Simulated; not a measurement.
# Charge states of H_Be(2) in BeH₂

H on a Be site (H_Be(2)) in BeH₂ (Ibam), in a supercell of 72 atoms. The total energies were computed with PBEsol. The number in brackets tells inequivalent sites apart, in the order of the run's input. Zero on the horizontal axis is the valence edge.

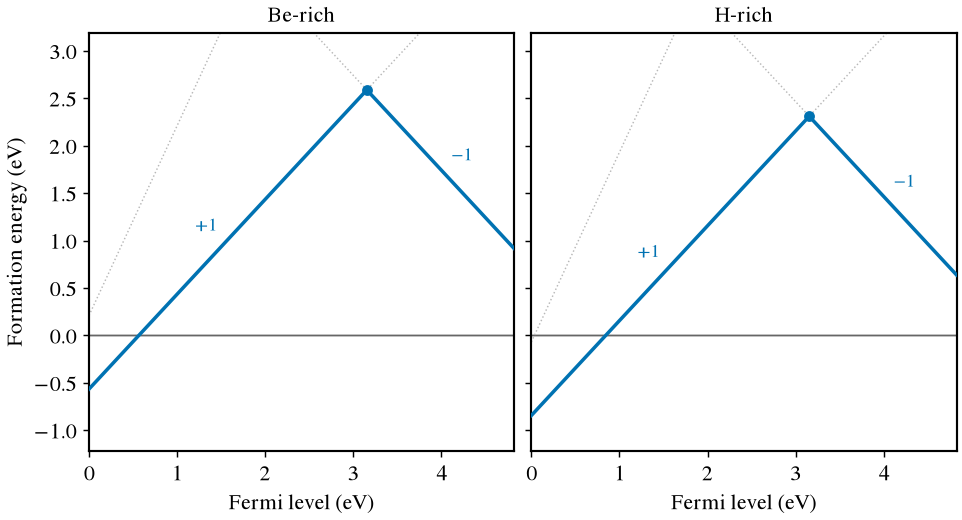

As the Fermi level rises through the gap, the lowest state goes +1 → −1. The transition level is ε(+1/−1) = 3.15 eV above the valence edge. 0 is never the lowest state: the defect goes from +1 straight to −1, which is called negative-U behaviour. Going from Be-rich to H-rich conditions lowers all formation energies by 0.28 eV and leaves the transition levels where they are. Dotted lines continue the other charge states. Under Be-rich and H-rich conditions the energy falls below zero for some positions of the Fermi level, where the crystal would take up the defect by itself. Compounds other than the host aren't considered in these limits. Charge states from +2 to −2 were run. In charge state −2 carriers would sit in a band of the host, so it is left out. Charged states carry corrections for the periodic images and the potential's zero, of up to 1.42 eV. PBEsol gives a gap of 4.83 eV, probably less than the measured one, and it can misplace deep levels by an eV or more. Whether BeH₂ takes this structure at room conditions isn't tested here.

Wall times in the study that this comes from, which may hold more runs than are used here, all on 4 threads of Intel Xeon Platinum 8259CL at 2.50GHz (Skylake/Cascade Lake), shared host:

| run | level | formula | atoms | charge | k-mesh | cutoff | runs | wall time |
| --- | --- | --- | --- | --- | --- | --- | --- | --- |
| relaxation of atoms | PBEsol, spin-polarised | Be23H49 | 72 | -2 to +2 | 1×1×1 | 420 eV | 3 | 93 s to 3.5 min each |
| relaxation of atoms | PBEsol | Be23H49 | 72 | -1 to +1 | 1×1×1 | 420 eV | 2 | 75 s to 1.8 min each |
| relaxation of atoms | PBEsol | BeH2 | 72 | 0 | 1×1×1 | 420 eV | 1 | 8.2 s |
| SCF and bands | PBEsol | BeH2 | 18 | 0 | 8×8×8 | 420 eV | 2 | 39 to 45 s each |
| SCF and fields at the nuclei, from a saved state | PBEsol, spin-polarised | Be23H49 | 72 | -2 to +2 | 2×2×2 | 420 eV | 3 | 38 to 45 s each |
| SCF, from a saved state | PBEsol, spin-polarised | Be23H49 | 72 | 0 | 2×2×2 | 420 eV | 4 | 31 to 37 s each |
| SCF, from a saved state | PBEsol | Be23H49 | 72 | -1 to +1 | 2×2×2 | 420 eV | 2 | 14 to 17 s each |
| SCF | PBEsol | BeH2 | 72 | 0 | 2×2×2 | 420 eV | 1 | 12 s |
| place-levels (post-processing) | PBEsol | Be23H49 | 72 | 0 | – | – | 1 | 1.1 s |

Each time is that of one step. Some steps read the files of earlier runs, which need not all be listed here.
